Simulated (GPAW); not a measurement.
# Cost against accuracy in the optics of SiO2 (Stishovite), part 2 of 2

Aim: to see which settings the spectrum of SiO2 (Stishovite) depends on, and what each costs.

GPAW 26.7.0; DFT, LDA, plane-wave PAW (GPAW data sets), scalar-relativistic, RPA, optical limit.

So far. Step 7 (Scissors of 1.2 eV): ε∞ goes from 3.35 to 3.17, at about the same cost with the bands' step included (this step alone took 38 s, against 38 s).

### 8. Scissors of 1.6 eV (continued)

The Im ε, E ∥ x has structure finer than the step of the table below, so its rows give means over 1 eV, whole bins alone (the curve runs from 0 to 14.0 eV). Peaks (eV: height): base run 12.1: 4.80, 13.8: 5.01; scissors of 1.6 eV 13.7: 4.80.

The runs together, line E ∥ x. Table of Im ε, E ∥ x by photon energy; means over each step:

```tsv
photon energy (eV)	base run	scissors of 1.6 eV
1	0.00407	0.00275
2	0.00859	0.00570
3	0.0142	0.00912
4	0.0221	0.0134
5	0.0360	0.0192
6	0.104	0.0284
7	0.472	0.0485
8	0.825	0.209
9	1.56	0.646
10	2.47	0.978
11	2.66	2.10
12	4.16	2.45
13	4.20	3.09
```

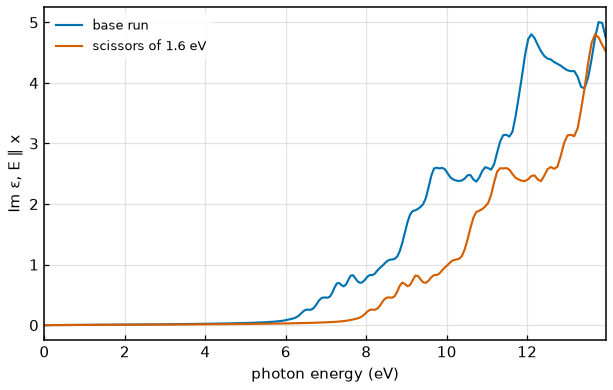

Im ε, E ∥ x, plotted against photon energy.

ε∞ goes from 3.35 to 3.11, at about the same cost with the bands' step included (this step alone took 38 s, against 38 s).

### 9. Scissors of 2 eV

df.py reads:

```python
from gpaw.response.df import DielectricFunction

df = DielectricFunction('full.gpw', frequencies={'type': 'nonlinear', 'domega0': 0.03, 'omega2': 8},
                        ecut=50,
                        eta=0.15,
                        nbands=52,
                        eshift=2.0,
                        txt='df.txt')
for direction in ['x', 'z']:
    df.get_dielectric_function(xc='RPA', direction=direction, filename=f'df_{direction}.csv')
```

The run is started by

```console
$ OMP_NUM_THREADS=1 python df.py
```

Numbers of over 12 decimals in the logs are rounded to 6 here.

The log of the run:

```text
Using integrator: PointIntegrator
NonLinearFrequencyDescriptor(from 0.000 to 65.392 eV, 498 points)
Nonperiodic BCs:  [False False False]
Using integrator: PointIntegrator
NonLinearFrequencyDescriptor(from 0.000 to 65.392 eV, 498 points)
Nonperiodic BCs:  [False False False]

Calculating chi0 body with:
    Ground state adapter containing:
    Number of spins: 1
    Number of kpoints: 539
    Number of irreducible kpoints: 96
    Number of completely occupied states: 16
    Number of partially occupied states: 16

    Linear response parametrization:
    q_c: [0.0, 0.0, 0.0]
[...]
Calculating chi0 optical extensions with:
    Ground state adapter containing:
    Number of spins: 1
    Number of kpoints: 539
    Number of irreducible kpoints: 96
    Number of completely occupied states: 16
    Number of partially occupied states: 16

    Linear response parametrization:
    Number of frequency points: 498
    Planewave cutoff: 50.0
    Number of bands: 52
    Number of planewaves: 39
    Broadening (eta): 0.15
Integrating chi0 head and wings.

Symmetries of q_c:
    Direct symmetries (Uq -> q): 8
    Indirect symmetries (TUq -> q): 0
In total 8 allowed symmetries.

96 groups of equivalent kpoints. 82.189239% reduction.

Integral kind: spectral function wings
```

It took 37 s on 1 thread of Arm Neoverse N1, shared host; peak memory 0.24 GiB.

Read-outs, printed or worked out from the files:

* electronic dielectric constant ε∞, mean over x, y and z (by symmetry where fewer were run): 3.064

The Im ε, E ∥ x has structure finer than the step of the table below, so its rows give means over 0.5 eV, whole bins alone (the curve runs from 0 to 14.0 eV). Peaks (eV: height): base run 12.10: 4.80, 13.77: 5.01.

The runs together, line E ∥ x. The Im ε, E ∥ x by photon energy; means over each step:

```tsv
photon energy (eV)	base run	scissors of 2 eV
0.5	0.00200	0.00125
1.0	0.00406	0.00251
1.5	0.00622	0.00382
2.0	0.00855	0.00519
2.5	0.0111	0.00666
3.0	0.0141	0.00826
3.5	0.0176	0.0100
4.0	0.0219	0.0120
4.5	0.0275	0.0143
5.0	0.0354	0.0170
5.5	0.0486	0.0203
6.0	0.0856	0.0243
6.5	0.231	0.0298
7.0	0.474	0.0375
7.5	0.723	0.0505
8.0	0.778	0.0874
8.5	1.02	0.232
9.0	1.58	0.474
9.5	2.22	0.721
10.0	2.51	0.776
10.5	2.42	1.02
11.0	2.58	1.58
11.5	3.17	2.21
12.0	4.43	2.51
12.5	4.43	2.42
13.0	4.22	2.58
13.5	4.24	3.17
```

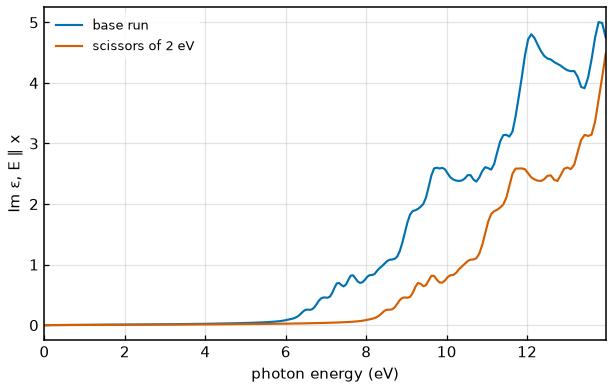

Im ε, E ∥ x, plotted against photon energy.

ε∞ goes from 3.35 to 3.06, at about the same cost with the bands' step included (this step alone took 37 s, against 38 s).

### 10. Cost and result

Times include the step that made the bands; memory is that of the last step alone.

Times are for 1 thread of Arm Neoverse N1, shared host. Results by setting:

```tsv
no.	run	electronic dielectric constant ε∞, mean over x, y and z (by symmetry where fewer were run)	time	memory (GiB)
1	dielectric function, RPA	3.352	4.8 min	0.24
2	scissors of 0.4 eV	3.287	4.8 min	0.24
3	scissors of 0.8 eV	3.226	4.8 min	0.24
4	scissors of 1.2 eV	3.169	4.8 min	0.24
5	scissors of 1.6 eV	3.115	4.7 min	0.24
6	scissors of 2 eV	3.064	4.7 min	0.24
```

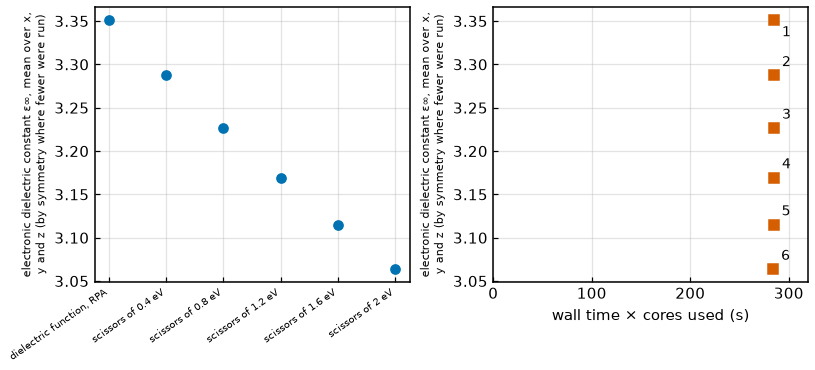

The series as plots; the last panel sets the first result against cost, with the runs numbered as in the table.

### 11. Summary of results

```yaml
electronic_dielectric_constant_eps_infinity_mean_over_x_y_and_z_by_symmetry_where_fewer_were_run_rpa: 3.35
```

**Reading.** ε∞ moves most in “scissors of 2 eV” (-9 %), “scissors of 1.6 eV” (-7 %) and “scissors of 1.2 eV” (-5 %). On the mesh the gap is 5.61 eV and the least direct gap 5.61 eV. Across the runs of step 10 the electronic dielectric constant ε∞, mean over x, y and z (by symmetry where fewer were run) runs from 3.06 (scissors of 2 eV) to 3.35 (dielectric function, RPA). Excitons and phonon-assisted transitions are missing; LDA gaps are as a rule too small, which pulls the onset down and ε∞ up. The sum runs over mesh points, so small or evenly spaced maxima can still be ripples of the mesh. In this version of GPAW the matrix elements of the optical limit are incomplete, which can lower ε − 1 by up to a tenth where first-row anions or d states rule, and shift it by more in d metals.

[Machine, clock and banner lines and Python warnings are left out of the logs.]

[Logs are printed without paths, hosts, clocks, repeated set-up lines and the standing remarks that a program may print on its own settings, such as how far it seeks lower states.]

[Hosts, paths, dates, database ids (printed as entryN), source tags and the programs' standing remarks are cut or masked in the printed files.]
